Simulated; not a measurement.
# Sn: vibrational heat capacity

Sn (space group Fd3̄m, No. 227), a = 6.471 Å. The phonons behind the curve were computed with LDA by density-functional perturbation theory on 4 × 4 × 4 wavevectors (a plane-wave cutoff of 980 eV and 12 × 12 × 12 k-points).

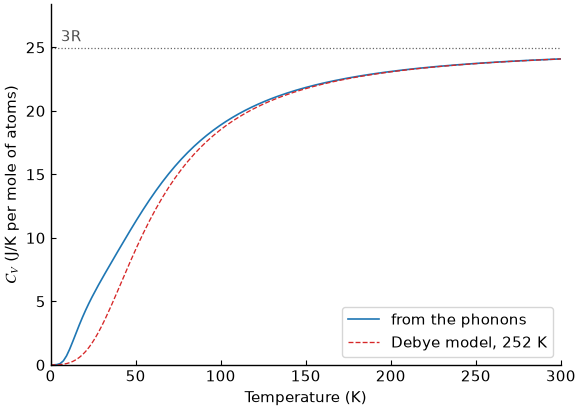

At 300 K the heat capacity is 24.1 J/K per mole of atoms, 97 % of the classical 3R = 24.9. Half of 3R is reached at 56 K and 90 % at 170 K. The highest phonon frequency is 188 cm⁻¹, which corresponds to 271 K: far below that temperature the stiffest modes are hardly excited. The dashed line is a Debye model with 252 K, taken from the second moment of the spectrum. It departs most near 28 K, where it is 3.7 J/K lower than the sum over the computed modes. All of this is harmonic, at constant volume.

Run time: 18 min on 8 threads of Intel Xeon at 2.70GHz, shared host (DFPT phonons and electron-phonon coupling, LDA, Sn, 2 atoms, k-mesh 12×12×12, cutoff 979.6 eV, q-mesh 4×4×4).
